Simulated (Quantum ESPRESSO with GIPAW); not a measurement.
# Chemical-shift anisotropy of ⁸⁹Y in Y₂CN₂O₂

Y₂CN₂O₂ in the hexagonal space group P6₃/mmc. Shieldings were computed by the GIPAW method with PBEsol in Quantum ESPRESSO, after the atoms had been relaxed in the given cell. The plot shows what the Y site would give in a powder that doesn't spin, from the shielding tensor alone; couplings to other nuclei are left out, and 6.3 ppm of broadening is added. No reference line is used, so all values count from the isotropic shift.

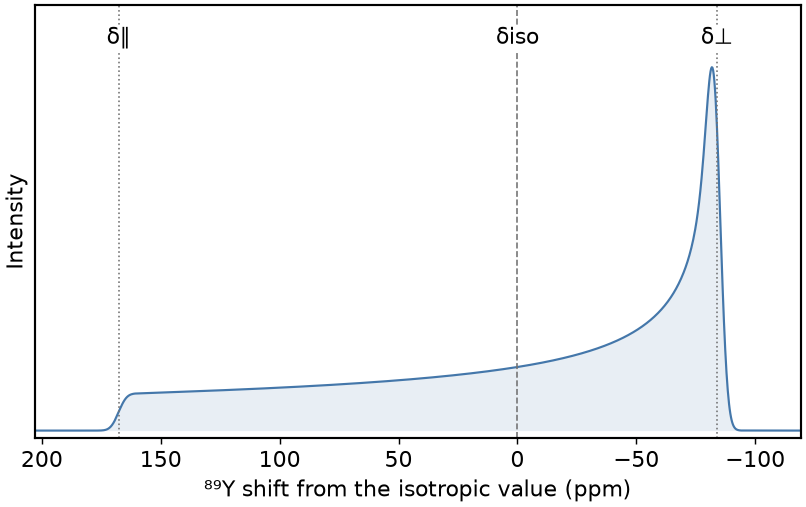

Each Y atom has four O and three N at 2.22 to 2.56 Å. Two of the three principal shifts coincide, so the pattern has one high edge at δ⊥ = −83.9 ppm, where the field lies across the unique axis, and runs out at δ∥ = 167.7 ppm, where it lies along it. Far more crystallites have the axis across the field than along it, which is why the edge at δ⊥ is the high one. The span is 251.6 ppm. Fast spinning at the magic angle would gather all this into one line at zero, the mean of the three. The structure is taken as given: this run doesn't tell whether it is the form that the compound takes at room conditions.

Measured cost of this study's runs, whether or not they are used above (PBEsol, Y2CN2O2, 14 atoms, k-mesh 6×6×2, cutoff 55 Ry), all on 4 MPI ranks of Arm Neoverse V2, shared host:

| program | run | wall time |
| --- | --- | --- |
| Quantum ESPRESSO's pw.x | SCF | 92 s |
| Quantum ESPRESSO's gipaw.x | NMR shieldings | 19 min |

Each time is that of one step. Some steps read the files of earlier runs, which need not all be listed here.

[This study's Quantum ESPRESSO runs used a patched development version (8.0dev).]
